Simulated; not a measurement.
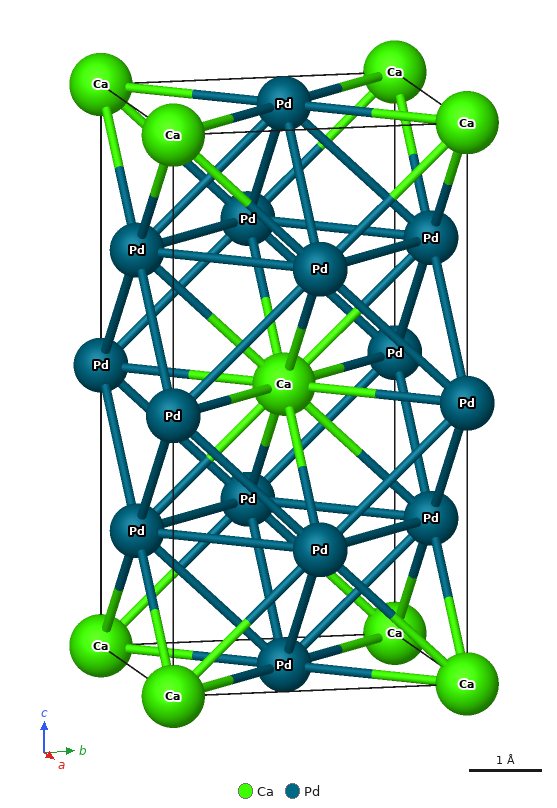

Ball-and-stick model, viewed slightly off an axis. The box is the conventional unit cell; atoms on or close to its faces, edges and corners are drawn wherever they repeat. Cell: a = 4.23 Å, b = 4.23 Å, c = 7.95 Å, α = 90.00°, β = 90.00°, γ = 90.00°.

It derives from a structure type filled with these elements by a generator (whether the compound takes this form wasn't checked). Earlier steps of the study, as a rule a relaxation of our own, may have changed the cell and positions, so they can lie some per cent off the listed ones. It was the input of a calculation with the program.

What is this?

Its composition is CaPd3. It belongs to space group I4/mmm (No. 139) and has a body-centred tetragonal lattice. Content of the cell: 2 Ca, 6 Pd (Z = 2). Around each Ca lie twelve Pd in a cuboctahedral arrangement at about 2.9 to 3.0 Å. Pd is coordinated by eight Pd and four Ca in a cuboctahedral arrangement (about 2.9 to 3.0 Å to Pd, 2.9 to 3.0 Å to Ca). The bonds build a three-dimensional framework.

The calculation used DFT PBE, scalar-relativistic, plane waves, PAW, with 420 eV cutoff, k-points about 0.13 Å⁻¹ apart, Gaussian smearing of 0.1 eV, no spin polarisation.

What is the band gap, if any?

A metal: bands cross the Fermi level.

What does a Bader analysis give?

Ca +1.30 e; Pd -0.45 to -0.39 e.

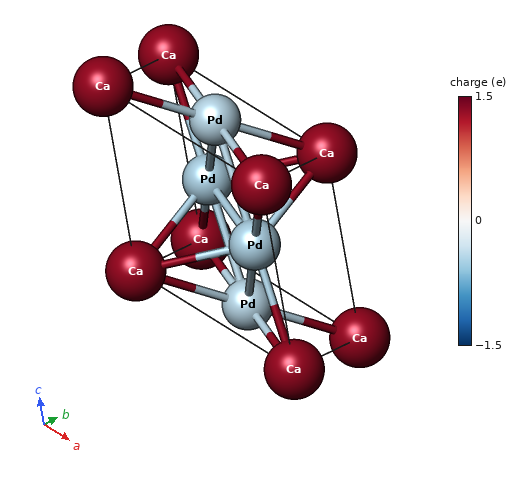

The atoms coloured by those charges. The run's cell of 4 atoms is drawn in a reduced setting, so axes and origin can differ from the first picture.

Is this an equilibrium geometry for the method given?

Yes. All forces vanish to within 0.01 eV/Å. The pressure is 0.0 GPa, close to zero.

Time and hardware: the PBE single point behind this (4 atoms in its input) took 5 min (wall time) on one thread of Arm Neoverse N1, with a peak memory of 1.3 GiB. Launch command: `dft run input.yaml --threads 1 --pin off --max-ram 2560MiB --backend cpu --events-out ev --progress --plain --runs-dir out`. The host was shared, and the program was a development build.
